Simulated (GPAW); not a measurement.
# NaF and NaCl: how the bands change down the column

NaF and NaCl in one structure type (Fm3̄m), both computed with PBE in GPAW. They differ in one element alone, F and Cl, which stand in one column of the periodic table. Each panel has its zero at its own valence-band top.

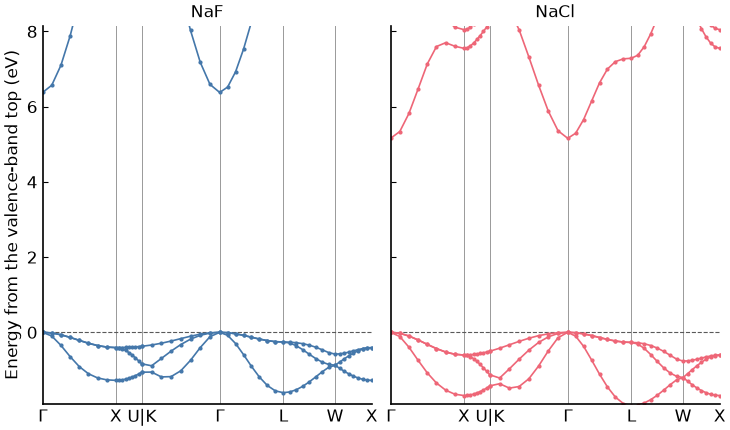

| compound | a (Å) | gap on the path (eV) | kind | valence top | conduction bottom |
| --- | --- | --- | --- | --- | --- |
| NaF | 4.62 | 6.38 | direct | Γ | Γ |
| NaCl | 5.62 | 5.16 | direct | Γ | Γ |

From NaF to NaCl the gap falls, from 6.38 to 5.16 eV. Both gaps are direct on this path.

Wall times in the study that this comes from, which may hold more runs than are used here (GPAW, PBE, 2 atoms), on shared hosts:

| run | formula | k-mesh | cutoff | hardware | wall time |
| --- | --- | --- | --- | --- | --- |
| SCF | NaF | 8×8×8 | 600 eV | 4 MPI ranks of Arm Neoverse V2 | 4.1 s |
| bands | NaF | – | 600 eV | 4 MPI ranks of Arm Neoverse V2 | 3.9 s |
| SCF | NaCl | 8×8×8 | 450 eV | 4 MPI ranks of Intel Xeon Platinum 8559C (Emerald Rapids) | 4.5 s |
| bands | NaCl | – | 450 eV | 4 MPI ranks of Intel Xeon Platinum 8559C (Emerald Rapids) | 4.8 s |

Each time is that of one step. Some steps read the files of earlier runs, which need not all be listed here.
